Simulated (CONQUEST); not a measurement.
**A series of single points on Al**

System: Al (Fm-3m, 2 atoms in the cell).
Method: Kohn-Sham DFT of a periodic cell, PBE, PseudoDojo NC PBE, no spin polarisation (CONQUEST 1.3).

The 7 runs differ only in the geometry, by an even scaling of the cell at fixed fractional positions. The structure derives from an entry of the Crystallography Open Database.

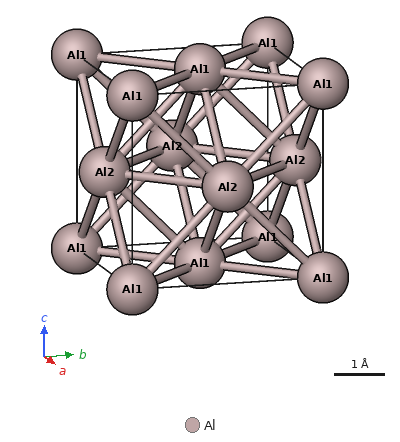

Figure 1. The structure of run 4 (ball-and-stick view of the cell 2 times as large as that of the calculation, set on its symmetry axes, seen slightly off an axis; atoms are numbered from 1 in the order of the input).

**Input of run 4**
```
IO.Title Al
IO.Coordinates coords.dat
IO.FractionalAtomicCoords T
IO.Iprint 2
IO.Iprint_init 1
General.NumberOfSpecies 1
General.PseudopotentialType hamann
AtomMove.TypeOfRun static
AtomMove.FullStress T
Grid.PointsAlongX 32
Grid.PointsAlongY 32
Grid.PointsAlongZ 40
DM.SolutionMethod diagon
Diag.MPMesh T
Diag.GammaCentred T
Diag.MPMeshX 9
Diag.MPMeshY 9
Diag.MPMeshZ 7
Diag.kT 0.00183747
minE.SCTolerance 1e-6
SC.MaxIters 100
IO.AtomChargeOutput T
%block ChemicalSpeciesLabel
1 26.980 Al
%endblock
```

Command:
```bash
Conquest
```

Lattice vectors (Å) and fractional positions of run 4:
```
   2.863507    0.000000    0.000000
   0.000000    2.863507    0.000000
   0.000000    0.000000    4.049610
Al  0.000000  0.000000  0.000000
Al  0.500000  0.500000  0.500000
```

Run 2 has the same physical settings and fractional positions; its lattice vectors (Å) are:
```
   2.824806    0.000000    0.000000
   0.000000    2.824806    0.000000
   0.000000    0.000000    3.994879
```

**Results, with one run withheld**

| run | volume per atom (Å³) | free energy per atom, from the lowest run given (meV) | pressure (GPa) |
| --- | --- | --- | --- |
| 1 | 15.607 | 17.51 | 5.91 |
| 2 | 15.939 | ? | ? |
| 3 | 16.271 | 2.05 | 1.75 |
| 4 | 16.603 | 0.00 | 0.18 |
| 5 | 16.935 | 0.98 | −1.13 |
| 6 | 17.267 | 4.82 | −2.53 |
| 7 | 17.599 | 11.23 | −3.55 |

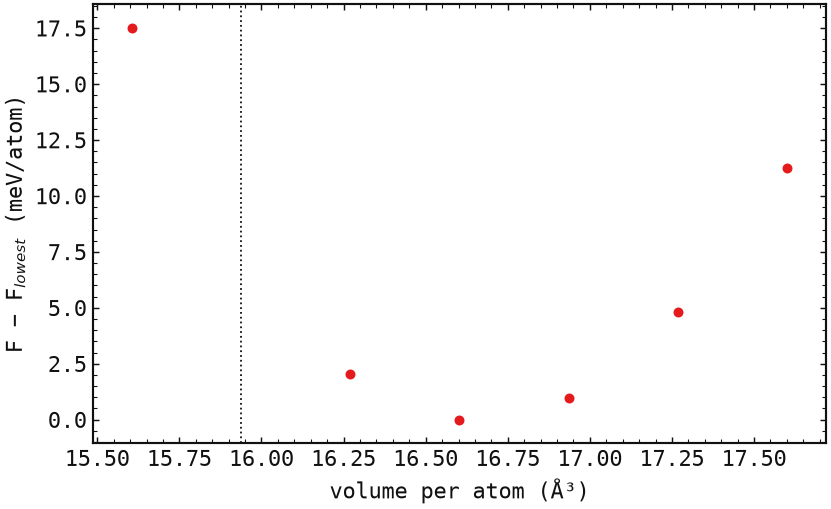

Figure 2. Free energy per atom of the runs given; the dotted line marks run 2.

What should run 2 give?

A cubic polynomial in V^(−2/3) (the Birch–Murnaghan form), fitted to the 6 runs given, misses them by at most 0.05 meV per atom. With x = V^(−2/3) − 0.15311 Å⁻², it reads F = −0.069601 − 169.68 x + 3.7405e+05 x² + 1.07e+06 x³ (meV per atom). At run 2 it gives 7.79 meV per atom, and the run itself gives 7.61. The slope of the fit gives a pressure −dF/dV of 3.68 GPa there, and the run prints 3.77 GPa. The two needn't agree exactly: the fit is approximate, and the printed stress is taken on a finite basis. The fit has its minimum at 16.654 Å³ per atom, where V d²F/dV² gives 75.4 GPa: the bulk modulus at this level, since symmetry fixes the shape and the positions.

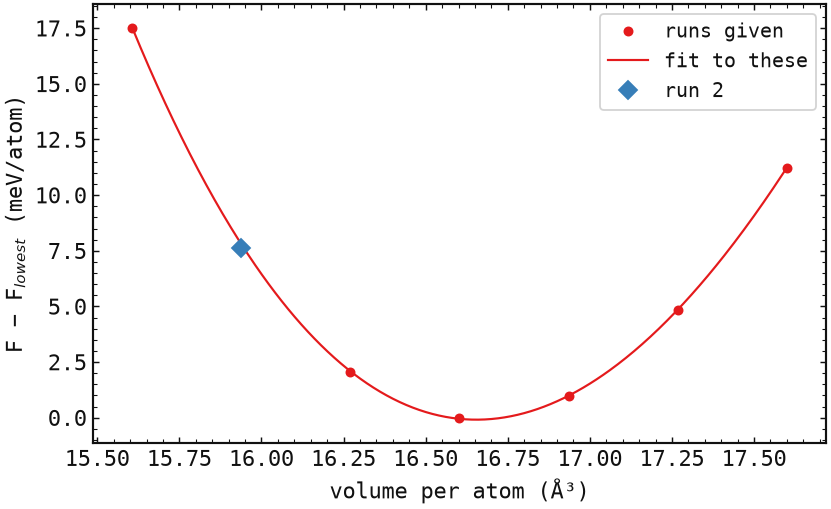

Figure 3. The fit and the withheld run.

**Some lines of the output (run 2)**
```
[...]
      Using Fermi-Dirac smearing
          Free Energy (E-TS)               :        -4.625253372639333 Ha
          DFT Total Energy                 :        -4.624327718734895 Ha
          Free Energy (E-TS)               :        -4.624687096343665 Ha
          DFT Total Energy                 :        -4.624345949804086 Ha
          Free Energy (E-TS)               :        -4.624494986548432 Ha
          DFT Total Energy                 :        -4.624351692583901 Ha
          Free Energy (E-TS)               :        -4.624494796686652 Ha
          DFT Total Energy                 :        -4.624351568177034 Ha
          Free Energy (E-TS)               :        -4.624494574245043 Ha
          DFT Total Energy                 :        -4.624351346498473 Ha
      | Free Energy as E-TS      =        -4.624494574245043 Ha
      |* DFT total energy        =        -4.624351346498473 Ha
    force: Average pressure:      3.76715902 GPa
```

Notes: With a small basis of atomic orbitals these values can differ much from converged plane-wave results.

Run times: 7 timed runs behind this (PBE equation of state) took 32 to 41 s of wall time each (median 38 s), on one thread of Intel Xeon 6975P-C (Granite Rapids). The hosts were shared, so the times are rough.
